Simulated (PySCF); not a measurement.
**CH4 (methane): PBE/STO-3G**

What is the vertical singlet–triplet gap of CH4 (methane) at PBE/STO-3G? The job is set up through a Python script.

The results are computed with PySCF 2.14.0.

11 further runs of the same task are left out: 2 that didn't finish, 9 set aside as unsound or not needed.

### 1 The structure to begin with

CH4 has 5 atoms, charge 0, and is taken as a singlet. As SMILES, `C`. The coordinates come from a PBE0-D4/def2-TZVP relaxation.

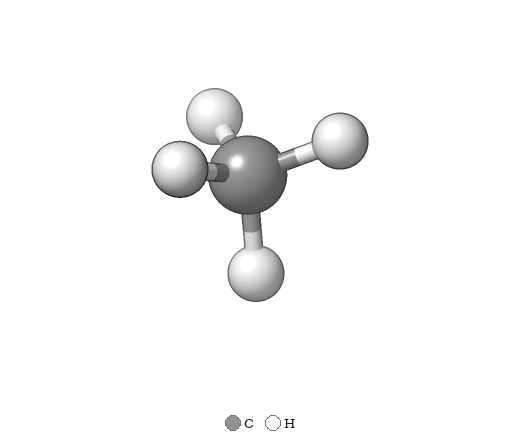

Viewed from a chosen angle; carbon grey, hydrogen white.

### 2 A single-point energy at PBE/STO-3G

calc.py reads:

```python
from pyscf import gto, dft

system = gto.M(
    atom=[
    ('C', (0.000000, -0.000000, -0.000000)),
    ('H', (0.159000, -0.243200, 1.050200)),
    ('H', (-1.006700, 0.395200, -0.132900)),
    ('H', (0.119700, -0.899500, -0.603300)),
    ('H', (0.728100, 0.747400, -0.313900)),
],
    verbose=4,
    charge=0,
    basis='sto-3g',
    max_memory=1860,
)

myscf = dft.RKS(system)
myscf.xc = 'pbe'
myscf.conv_tol = 1e-10
myscf.grids.level = 5
myscf.kernel()
if not myscf.converged:
    myscf = myscf.newton().run(myscf.mo_coeff, myscf.mo_occ)

energy = myscf.e_tot
print(f'total energy: {energy:.8f} hartree')
```

On the command line:

```console
OMP_NUM_THREADS=1 python calc.py
```

The log of the run:

```text
PySCF version 2.14.0

[INPUT] num. atoms = 5
[INPUT] num. electrons = 10
[INPUT] charge = 0
[INPUT] spin (= nelec alpha-beta = 2S) = 0
[INPUT] symmetry False subgroup None
[INPUT] Mole.unit = angstrom
[INPUT] Symbol           X                Y                Z      unit          X                Y                Z       unit  Magmom
[INPUT]  1 C      0.000000000000   0.000000000000   0.000000000000 AA    0.000000000000   0.000000000000   0.000000000000 Bohr   0.0
[INPUT]  2 H      0.159000000000  -0.243200000000   1.050200000000 AA    0.300466453806  -0.459581393494   1.984590376018 Bohr   0.0
[INPUT]  3 H     -1.006700000000   0.395200000000  -0.132900000000 AA   -1.902387289600   0.746819764428  -0.251144601955 Bohr   0.0
[INPUT]  4 H      0.119700000000  -0.899500000000  -0.603300000000 AA    0.226200217110  -1.699808649046  -1.140071770950 Bohr   0.0
[INPUT]  5 H      0.728100000000   0.747400000000  -0.313900000000 AA    1.375909591296   1.412381305500  -0.593185030501 Bohr   0.0

nuclear repulsion = 13.439764277917
number of shells = 7
number of NR pGTOs = 27
number of NR cGTOs = 9
basis = sto-3g
ecp = {}

******** <class 'pyscf.dft.rks.RKS'> ********
method = RKS
initial guess = minao
damping factor = 0
level_shift factor = 0
DIIS = <class 'pyscf.scf.diis.CDIIS'>
diis_start_cycle = 1
diis_space = 8
diis_damp = 0
SCF conv_tol = 1e-10
SCF conv_tol_grad = None
SCF max_cycles = 50
direct_scf = True
direct_scf_tol = 1e-13
XC library pyscf.dft.libxc version 7.0.0
    S. Lehtola, C. Steigemann, M. J.T. Oliveira, and M. A.L. Marques.,  SoftwareX 7, 1–5 (2018)
XC functionals = pbe
    J. P. Perdew, K. Burke, and M. Ernzerhof.,  Phys. Rev. Lett. 77, 3865 (1996)
    J. P. Perdew, K. Burke, and M. Ernzerhof.,  Phys. Rev. Lett. 78, 1396 (1997)
    J. P. Perdew, K. Burke, and M. Ernzerhof.,  Phys. Rev. Lett. 77, 3865 (1996)
    J. P. Perdew, K. Burke, and M. Ernzerhof.,  Phys. Rev. Lett. 78, 1396 (1997)
radial grids:
    Treutler-Ahlrichs [JCP 102, 346 (1995); DOI:10.1063/1.469408] (M4) radial grids

becke partition: Becke, JCP 88, 2547 (1988); DOI:10.1063/1.454033
pruning grids: <function nwchem_prune>
grids dens level: 5
symmetrized grids: False
atomic radii adjust function: <function treutler_atomic_radii_adjust>
small_rho_cutoff = 0
Set gradient conv threshold to 1e-05
Initial guess from minao.
tot grids = 137144
init E= -39.75310388003
  HOMO = -0.375684281626702  LUMO = 0.350013448745251  gap/eV = 19.74724
cycle= 1 E= -39.9590484009235  delta_E= -0.206  |g|= 0.162  |ddm|= 2.19
  HOMO = -0.285486539160489  LUMO = 0.445264782285387  gap/eV = 19.88476
cycle= 2 E= -39.9578133377215  delta_E= 0.00124  |g|= 0.175  |ddm|= 0.417
  HOMO = -0.310401978627523  LUMO = 0.415671827927459  gap/eV = 19.75747
cycle= 3 E= -39.9670608143508  delta_E= -0.00925  |g|= 0.000216  |ddm|= 0.216
  HOMO = -0.310549018586453  LUMO = 0.415459166800532  gap/eV = 19.75569
cycle= 4 E= -39.9670608251477  delta_E= -1.08e-08  |g|= 2.86e-06  |ddm|= 0.000227
  HOMO = -0.310550412289896  LUMO = 0.415456871235807  gap/eV = 19.75566
cycle= 5 E= -39.9670608251501  delta_E= -2.39e-12  |g|= 1.15e-07  |ddm|= 3.63e-06
  HOMO = -0.310550413600566  LUMO = 0.415456892647967  gap/eV = 19.75567
Extra cycle  E= -39.9670608251501  delta_E= 4.26e-14  |g|= 5.63e-08  |ddm|= 3.15e-07
converged SCF energy = -39.9670608251501
total energy: -39.96706083 hartree
```

It took 0.78 s on 1 thread of AMD EPYC 9R45 (Zen 5), shared host; peak memory 0.16 GiB.

### 3 The triplet at the same level

job.py reads:

```python
from pyscf import gto, dft

mol = gto.Mole()
mol.atom = [
    ('C', (0.000000, -0.000000, -0.000000)),
    ('H', (0.159000, -0.243200, 1.050200)),
    ('H', (-1.006700, 0.395200, -0.132900)),
    ('H', (0.119700, -0.899500, -0.603300)),
    ('H', (0.728100, 0.747400, -0.313900)),
]
mol.basis = 'sto-3g'
mol.max_memory = 1860
mol.verbose = 3
mol.charge = 0
mol.spin = 2
mol.build()

calc0 = dft.UKS(mol, xc='pbe')
calc0.grids.level = 5
calc0.conv_tol = 1e-10
calc0.kernel()
if not calc0.converged:
    calc0 = calc0.newton().run(calc0.mo_coeff, calc0.mo_occ)

e_tot = calc0.e_tot
print('E = %.10f Eh' % e_tot)
```

On the command line:

```console
OMP_NUM_THREADS=1 python job.py
```

The log of the run:

```text
WARN: HOMO 0.350013448745251 >= LUMO -0.375684281626702

WARN: HOMO 0.379317302059952 >= LUMO -0.23417795740801

WARN: HOMO 0.374513239707903 >= LUMO -0.234549180425973

WARN: HOMO 0.371124665350889 >= LUMO -0.247601517184166

WARN: HOMO 0.359255221202679 >= LUMO -0.250936989176901

WARN: HOMO 0.356972138056742 >= LUMO -0.243116205017973

WARN: HOMO 0.353158212986891 >= LUMO -0.235040732715271

WARN: HOMO 0.352505814640573 >= LUMO -0.228259952157522

WARN: HOMO 0.353035795864495 >= LUMO -0.215538059964494

WARN: HOMO 0.349120390638203 >= LUMO -0.191756547252136

WARN: HOMO 0.348174625461153 >= LUMO -0.197505195237669

WARN: HOMO 0.349046050866451 >= LUMO -0.197767840239191

WARN: HOMO 0.349212500411636 >= LUMO -0.197374220561984

WARN: HOMO 0.349152792979861 >= LUMO -0.197607443100423

WARN: HOMO 0.349196519163779 >= LUMO -0.197694447861749

WARN: HOMO 0.34919333783121 >= LUMO -0.197679812689696

WARN: HOMO 0.34919507842404 >= LUMO -0.197683859705898

WARN: HOMO 0.349194811833174 >= LUMO -0.197684001423058

WARN: HOMO 0.349195035103353 >= LUMO -0.19768370612245

converged SCF energy = -39.3211187820337  <S^2> = 2.0016957  2S+1 = 3.0011303
E = -39.3211187820 Eh
```

It took 2.1 s on 1 thread of AMD EPYC 9R45 (Zen 5), shared host; peak memory 0.17 GiB.

### 4 Summary of results

At PBE/STO-3G:

| quantity | value |
| --- | --- |
| singlet: total energy | -39.96706 Eh |
| singlet: dipole moment | 0.00 D |
| singlet: HOMO energy | -8.45 eV |
| singlet: LUMO energy | 11.31 eV |
| singlet: HOMO–LUMO gap | 19.76 eV |
| triplet: total energy | -39.32112 Eh |
| triplet: dipole moment | 0.67 D |
| triplet: ⟨S²⟩ | 2.002 |
| vertical energy of the triplet above the singlet | 17.577 eV |

In words: At this shape the triplet lies 17.58 eV (1696 kJ/mol) above the singlet. In a minimal basis such a difference can be off by several eV, whatever the method.
